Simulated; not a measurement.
# C₂H₅BO: one molecule under many settings

How do the results and run time of C₂H₅BO respond when the settings are drawn wide?

Method: the settings change from run to run; program: unnamed code, Gaussian basis.

### 1 The relaxed structure

An earlier PBE0-D4 in a triple-zeta def2 set relaxation fixed the geometry.

SMILES `OB1CC1`, 9 atoms, charge 0, spin multiplicity 1.

Atoms are counted from 1 here; the program's logs count them from 0.

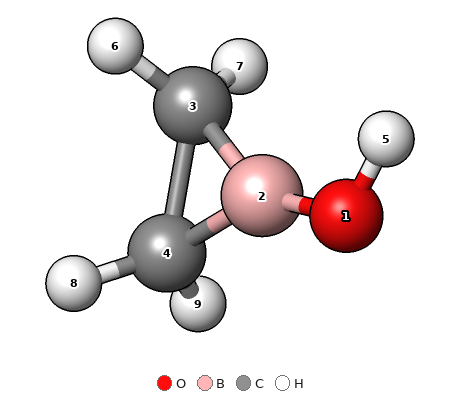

The structure; oxygen red, boron pink, carbon grey, hydrogen white; atoms are numbered from 1 in the order of the file.

Geometry (Å):

```xyz
9
C2H5BO
O    -1.1414    0.8485   -1.4394
B    -0.4136    0.2528   -0.4840
C     0.8442    0.1806    0.3709
C    -0.3126   -0.8773    0.5198
H    -0.7087    1.6231   -1.8106
H     1.7819   -0.1862   -0.0377
H     0.9924    0.8527    1.2118
H    -0.0819   -1.8899    0.2013
H    -0.8718   -0.8506    1.4507
```

### 2 PBE/6-31G*

This run has D3(BJ) with three-body dispersion, high accuracy.

File in.yaml:

```yaml
crystal:
  periodic: [false, false, false]
  atoms:
    - {symbol: O, position_ang: [-1.141420, 0.848522, -1.439438]}
    - {symbol: B, position_ang: [-0.413573, 0.252821, -0.483974]}
    - {symbol: C, position_ang: [0.844203, 0.180603, 0.370895]}
    - {symbol: C, position_ang: [-0.312553, -0.877309, 0.519837]}
    - {symbol: H, position_ang: [-0.708722, 1.623107, -1.810620]}
    - {symbol: H, position_ang: [1.781887, -0.186211, -0.037655]}
    - {symbol: H, position_ang: [0.992444, 0.852686, 1.211752]}
    - {symbol: H, position_ang: [-0.081924, -1.889919, 0.201294]}
    - {symbol: H, position_ang: [-0.871841, -0.850599, 1.450708]}
basis:
  gaussian: {orbitals: "6-31G*"}
hamiltonian: {xc: {name: PBE}, dispersion: d3bjatm}
accuracy: high
output: {forces: true}
```

Launch:

```bash
> dft run in.yaml --threads 2 --pin off --events-out ev --progress --plain --max-ram 4352MiB
```

Output:

```text
Functional definition: PBE
  name "PBE"
  cite "Perdew, Burke & Ernzerhof, Phys. Rev. Lett. 77, 3865 (1996) doi:10.1103/PhysRevLett.77.3865"
  parent pbe
  parameter kappa = 0.804
  parameter beta = 0.06672455060314922
  exchange = pbe_x(kappa = kappa, mu = beta*pi^2/3)
  correlation = pbe_c(beta = beta)
1612 factors; integrals over basis functions are off by at most 3.5e-9 eV
mean field evaluation 1: about -4862.1298 eV, gradient 6.8e1 eV
mean field evaluation 2: about -4847.7392 eV, gradient 1.0e2 eV
mean field evaluation 4: about -4872.1569 eV, gradient 6.8e0 eV
mean field evaluation 8: about -4872.2430 eV, gradient 6.8e-2 eV
mean field evaluation 16: about -4872.2430 eV, gradient 1.7e-6 eV
mean field -4872.24299396 eV, -179.0516275032 hartree, gradient 5.7e-8 eV, S^2 0.000000; 0 other end points of the search recorded, 0 dependent functions left out
the calculation of the forces begins
reference -4872.24299621 eV, -179.0516275857 hartree; 15, 15 occupied and 55, 55 virtual orbitals, 1612 factors
Total energy: -4872.37499827 eV, -179.0564785721 hartree
Atom 0 at    -1.141420     0.848522    -1.439438 Å, force    -0.888341    -0.430504    -0.203615 eV/Å
Atom 1 at    -0.413573     0.252821    -0.483974 Å, force     0.074779     0.130643    -0.061845 eV/Å
Atom 2 at     0.844203     0.180603     0.370895 Å, force     0.089465     0.040462     0.024341 eV/Å
Atom 3 at    -0.312553    -0.877309     0.519837 Å, force    -0.051738    -0.089151     0.040249 eV/Å
Atom 4 at    -0.708722     1.623107    -1.810620 Å, force     0.457803     0.638899    -0.241792 eV/Å
Atom 5 at     1.781887    -0.186211    -0.037655 Å, force     0.361438    -0.119370    -0.120365 eV/Å
Atom 6 at     0.992444     0.852686     1.211752 Å, force     0.090965     0.237789     0.307702 eV/Å
Atom 7 at    -0.081924    -1.889919     0.201294 Å, force     0.066994    -0.381784    -0.085751 eV/Å
Atom 8 at    -0.871841    -0.850599     1.450708 Å, force    -0.201364    -0.026984     0.341076 eV/Å
Dipole moment:     0.171808     0.249734    -0.099252 e Å
```

It took 1.3 s on 2 threads of AMD EPYC 9B45, shared host.

Largest force 1.008 eV/Å, dipole 1.53 D.

### 3 B3LYP5/6-31G*

Options: high accuracy.

in.yaml, as its differences from that of step 2:

```diff
@@ -14,4 +14,3 @@
   gaussian: {orbitals: "6-31G*"}
-hamiltonian: {xc: {name: PBE}, dispersion: d3bjatm}
+hamiltonian: {xc: {name: B3LYP5}}
 accuracy: high
-output: {forces: true}
```

The command is unchanged.

Output:

```text
Functional definition: B3LYP5
  name "B3LYP5"
  cite "Stephens, Devlin, Chabalowski & Frisch, J. Phys. Chem. 98, 11623 (1994) doi:10.1021/j100096a001"
  cite "Becke, Phys. Rev. A 38, 3098 (1988) doi:10.1103/PhysRevA.38.3098"
  cite "Lee, Yang & Parr, Phys. Rev. B 37, 785 (1988) doi:10.1103/PhysRevB.37.785"
  cite "Vosko, Wilk & Nusair, Can. J. Phys. 58, 1200 (1980) doi:10.1139/p80-159"
  parameter a0 = 0.2
  parameter ax = 0.72
  parameter ac = 0.81
  exchange = (1 - a0 - ax)*slater_x + ax*b88_x + a0*exact_x
  correlation = (1 - ac)*vwn5_c + ac*lyp_c
1612 factors; integrals over basis functions are off by at most 3.5e-9 eV
mean field evaluation 1: about -4867.9208 eV, gradient 6.1e1 eV
mean field evaluation 2: about -4863.3840 eV, gradient 7.7e1 eV
mean field evaluation 4: about -4875.7285 eV, gradient 3.0e0 eV
mean field evaluation 8: about -4875.7386 eV, gradient 9.3e-2 eV
mean field evaluation 16: about -4875.7386 eV, gradient 2.2e-6 eV
mean field -4875.73862620 eV, -179.1800896184 hartree, gradient 6.7e-8 eV, S^2 0.000000; 0 other end points of the search recorded, 0 dependent functions left out
reference -4875.73865773 eV, -179.1800907772 hartree; 15, 15 occupied and 55, 55 virtual orbitals, 1612 factors
Total energy: -4875.73865773 eV, -179.1800907772 hartree
```

Wall time 0.95 s (2 threads of AMD EPYC 9B45, shared host).

### 4 BLYP/6-31G

Set apart from the defaults: D4 dispersion.

in.yaml, as its differences from that of step 3:

```diff
@@ -13,4 +13,4 @@
 basis:
-  gaussian: {orbitals: "6-31G*"}
-hamiltonian: {xc: {name: B3LYP5}}
-accuracy: high
+  gaussian: {orbitals: 6-31G}
+hamiltonian: {xc: {name: BLYP}, dispersion: d4}
+output: {forces: true}
```

Same command.

Output:

```text
Functional definition: BLYP
  name "BLYP"
  cite "Becke, Phys. Rev. A 38, 3098 (1988) doi:10.1103/PhysRevA.38.3098"
  cite "Lee, Yang & Parr, Phys. Rev. B 37, 785 (1988) doi:10.1103/PhysRevB.37.785"
  parameter beta = 0.0042
  parameter a = 0.04918
  parameter b = 0.132
  parameter c = 0.2533
  parameter d = 0.349
  exchange = b88_x(beta = beta)
  correlation = lyp_c(a = a, b = b, c = c, d = d)
615 factors; integrals over basis functions are off by at most 2.2e-4 eV
mean field evaluation 1: about -4864.1625 eV, gradient 7.1e1 eV
mean field evaluation 2: about -4845.4722 eV, gradient 1.1e2 eV
mean field evaluation 4: about -4875.2032 eV, gradient 6.6e0 eV
mean field evaluation 8: about -4875.2792 eV, gradient 7.5e-2 eV
mean field -4875.27924226 eV, -179.1632075701 hartree, gradient 4.0e-5 eV, S^2 0.000000; 0 other end points of the search recorded, 0 dependent functions left out
the calculation of the forces begins
reference -4875.27947412 eV, -179.1632160910 hartree; 15, 15 occupied and 31, 31 virtual orbitals, 615 factors
Total energy: -4875.56292867 eV, -179.1736328533 hartree
Atom 0 at    -1.141420     0.848522    -1.439438 Å, force    -0.971957    -0.289643    -0.373630 eV/Å
Atom 1 at    -0.413573     0.252821    -0.483974 Å, force     0.166212    -0.487977     0.510637 eV/Å
Atom 2 at     0.844203     0.180603     0.370895 Å, force     0.528235     0.330758     0.060151 eV/Å
Atom 3 at    -0.312553    -0.877309     0.519837 Å, force    -0.352594    -0.440693     0.142534 eV/Å
Atom 4 at    -0.708722     1.623107    -1.810620 Å, force     0.333998     1.138721    -0.735900 eV/Å
Atom 5 at     1.781887    -0.186211    -0.037655 Å, force     0.355660    -0.062579    -0.097970 eV/Å
Atom 6 at     0.992444     0.852686     1.211752 Å, force     0.129468     0.236324     0.259987 eV/Å
Atom 7 at    -0.081924    -1.889919     0.201294 Å, force     0.017241    -0.360367    -0.060876 eV/Å
Atom 8 at    -0.871841    -0.850599     1.450708 Å, force    -0.206263    -0.064544     0.295066 eV/Å
Dipole moment:     0.228506     0.270853    -0.081001 e Å
```

Run time: 0.4 s. Hardware: 2 threads of AMD EPYC 9B45, shared host.

Largest force 1.396 eV/Å, dipole 1.75 D.

### 5 wB97/aug-cc-pVDZ

Options: coordinates scaled by 1.05.

File in.yaml:

```yaml
crystal:
  periodic: [false, false, false]
  atoms:
    - {symbol: O, position_ang: [-1.198492, 0.890948, -1.511410]}
    - {symbol: B, position_ang: [-0.434252, 0.265462, -0.508173]}
    - {symbol: C, position_ang: [0.886413, 0.189633, 0.389440]}
    - {symbol: C, position_ang: [-0.328181, -0.921175, 0.545829]}
    - {symbol: H, position_ang: [-0.744158, 1.704262, -1.901151]}
    - {symbol: H, position_ang: [1.870981, -0.195522, -0.039537]}
    - {symbol: H, position_ang: [1.042066, 0.895320, 1.272340]}
    - {symbol: H, position_ang: [-0.086020, -1.984415, 0.211358]}
    - {symbol: H, position_ang: [-0.915433, -0.893129, 1.523244]}
basis:
  gaussian: {orbitals: aug-cc-pVDZ}
hamiltonian: {xc: {name: wB97}}
output: {forces: true}
```

The command is unchanged.

Output:

```text
Functional definition: wB97
  name "wB97"
  cite "Chai & Head-Gordon, J. Chem. Phys. 128, 084106 (2008) doi:10.1063/1.2834918"
  cite "Becke, J. Chem. Phys. 107, 8554 (1997) doi:10.1063/1.475007"
  parameter omega = 0.4/bohr
  parameter cx1 = 1.13116
  parameter cx2 = -2.74915
  parameter cx3 = 12.0900
  parameter cx4 = -5.71642
  parameter css1 = -2.55352
  parameter css2 = 11.8926
  parameter css3 = -26.9452
  parameter css4 = 17.0927
  parameter cos1 = 3.99051
  parameter cos2 = -17.0066
  parameter cos3 = 1.07292
  parameter cos4 = 8.88211
  # The coefficients of nought are those of the uniform gas.
  exchange = spin_sum(e_x_unif_sr(omega)*poly(b97_u_x, 1, cx1, cx2, cx3, cx4)) + exact_x_lr(omega)
  correlation = spin_sum(e_c_pw_same_spin*poly(b97_u_same, 1, css1, css2, css3, css4))
      + integral(e_c_pw_opposite_spin*poly(b97_u_opposite, 1, cos1, cos2, cos3, cos4))
1150 factors; their error is unknown
697 factors; integrals over basis functions are off by at most 6.6e-6 eV
mean field evaluation 1: about -4872.5499 eV, gradient 5.1e1 eV
mean field evaluation 2: about -4874.6524 eV, gradient 4.4e1 eV
mean field evaluation 4: about -4878.2407 eV, gradient 2.2e0 eV
mean field evaluation 8: about -4878.2553 eV, gradient 6.5e-2 eV
mean field evaluation 16: about -4878.2106 eV, gradient 1.4e-4 eV
mean field -4878.21062988 eV, -179.2709340780 hartree, gradient 1.1e-5 eV, S^2 0.000000; 0 other end points of the search recorded, 0 dependent functions left out
the calculation of the forces begins
reference -4878.21061055 eV, -179.2709333680 hartree; 15, 15 occupied and 122, 122 virtual orbitals, 1150 factors
Total energy: -4878.21061055 eV, -179.2709333680 hartree
Atom 0 at    -1.198492     0.890948    -1.511410 Å, force     1.851443     0.716420     0.572999 eV/Å
Atom 1 at    -0.434252     0.265462    -0.508173 Å, force     0.338609    -0.206808     0.385400 eV/Å
Atom 2 at     0.886413     0.189633     0.389440 Å, force    -0.679205    -0.356688    -0.131101 eV/Å
Atom 3 at    -0.328181    -0.921175     0.545829 Å, force     0.365705     0.625316    -0.290135 eV/Å
Atom 4 at    -0.744158     1.704262    -1.901151 Å, force    -0.822450    -1.732814     0.922767 eV/Å
Atom 5 at     1.870981    -0.195522    -0.039537 Å, force    -1.294104     0.437128     0.514391 eV/Å
Atom 6 at     1.042066     0.895320     1.272340 Å, force    -0.268939    -0.910902    -1.108126 eV/Å
Atom 7 at    -0.086020    -1.984415     0.211358 Å, force    -0.260042     1.390363     0.379626 eV/Å
Atom 8 at    -0.915433    -0.893129     1.523244 Å, force     0.768984     0.037985    -1.245822 eV/Å
Dipole moment:     0.197051     0.218142    -0.057020 e Å
```

Wall time 2.2 s (2 threads of AMD EPYC 9B45, shared host).

Largest force 2.129 eV/Å, dipole 1.44 D.

### 6 r2SCAN/aug-cc-pVTZ

This run has unrestricted orbitals, atoms shaken by 0.15 Å, density fitting with cc-pVTZ-jkfit.

File in.yaml:

```yaml
crystal:
  periodic: [false, false, false]
  atoms:
    - {symbol: O, position_ang: [-1.195807, 0.949542, -1.282698]}
    - {symbol: B, position_ang: [-0.222316, -0.019776, -0.476924]}
    - {symbol: C, position_ang: [0.980811, 0.065158, 0.490116]}
    - {symbol: C, position_ang: [-0.299677, -0.782529, 0.375112]}
    - {symbol: H, position_ang: [-0.926461, 1.731607, -1.743010]}
    - {symbol: H, position_ang: [1.884937, -0.229501, -0.413090]}
    - {symbol: H, position_ang: [0.818256, 0.927625, 1.049380]}
    - {symbol: H, position_ang: [-0.310901, -2.087599, 0.073552]}
    - {symbol: H, position_ang: [-0.821415, -0.699794, 1.517071]}
basis:
  gaussian: {orbitals: aug-cc-pVTZ, fitting: {mean_field: cc-pVTZ-jkfit}}
magnetization: {spin_polarized: true, initial_magnetization: 0}
hamiltonian: {xc: {name: r2SCAN}}
output: {forces: true}
```

The command is unchanged.

Output:

```text
Functional definition: r2SCAN
  name "r2SCAN"
  cite "Furness, Kaplan, Ning, Perdew & Sun, J. Phys. Chem. Lett. 11, 8208 (2020) doi:10.1021/acs.jpclett.0c02405"
  cite "Furness, Kaplan, Ning, Perdew & Sun, J. Phys. Chem. Lett. 11, 9248 (2020) doi:10.1021/acs.jpclett.0c03077"
  parent r2scan
  parameter k0 = 0.174
  parameter k1 = 0.065
  parameter a1 = 4.9479
  exchange = r2scan_x(k0 = k0, k1 = k1, a1 = a1)
  correlation = r2scan_c
466 factors; integrals over basis functions are off by at most 7.3e-1 eV
mean field evaluation 1: about -4851.0420 eV, gradient 6.7e1 eV
mean field evaluation 2: about -4768.4311 eV, gradient 1.3e2 eV
mean field evaluation 4: about -4869.6923 eV, gradient 1.6e1 eV
mean field evaluation 8: about -4870.8008 eV, gradient 2.1e-1 eV
mean field evaluation 16: about -4870.8029 eV, gradient 3.9e-5 eV
mean field -4870.80293116 eV, -178.9987061713 hartree, gradient 4.0e-5 eV, S^2 0.000000; 0 other end points of the search recorded, 0 dependent functions left out
the calculation of the forces begins
reference -4870.80295666 eV, -178.9987071084 hartree; 15, 15 occupied and 284, 284 virtual orbitals, 466 factors
Total energy: -4870.80295666 eV, -178.9987071084 hartree
Atom 0 at    -1.195807     0.949542    -1.282698 Å, force     1.651319    -3.931855     2.055545 eV/Å
Atom 1 at    -0.222316    -0.019776    -0.476924 Å, force    -1.716278    22.709782   -20.511147 eV/Å
Atom 2 at     0.980811     0.065158     0.490116 Å, force     2.144011    -2.830868    -5.765046 eV/Å
Atom 3 at    -0.299677    -0.782529     0.375112 Å, force    -3.006332   -21.927722    22.456100 eV/Å
Atom 4 at    -0.926461     1.731607    -1.743010 Å, force     1.041491     0.364732    -0.135539 eV/Å
Atom 5 at     1.884937    -0.229501    -0.413090 Å, force    -2.147236     1.177529     3.458571 eV/Å
Atom 6 at     0.818256     0.927625     1.049380 Å, force     0.827206     1.363761     0.954287 eV/Å
Atom 7 at    -0.310901    -2.087599     0.073552 Å, force     0.414088     3.564206     1.150256 eV/Å
Atom 8 at    -0.821415    -0.699794     1.517071 Å, force     0.791731    -0.489565    -3.663027 eV/Å
Dipole moment:     0.133682    -0.026405    -0.011822 e Å
```

It took 3.8 s on 2 threads of AMD EPYC 9B45, shared host; peak memory 0.54 GiB.

Largest force 31.530 eV/Å, dipole 0.66 D, ⟨S²⟩ 0.000.

(Continued in part 2 of 2.)
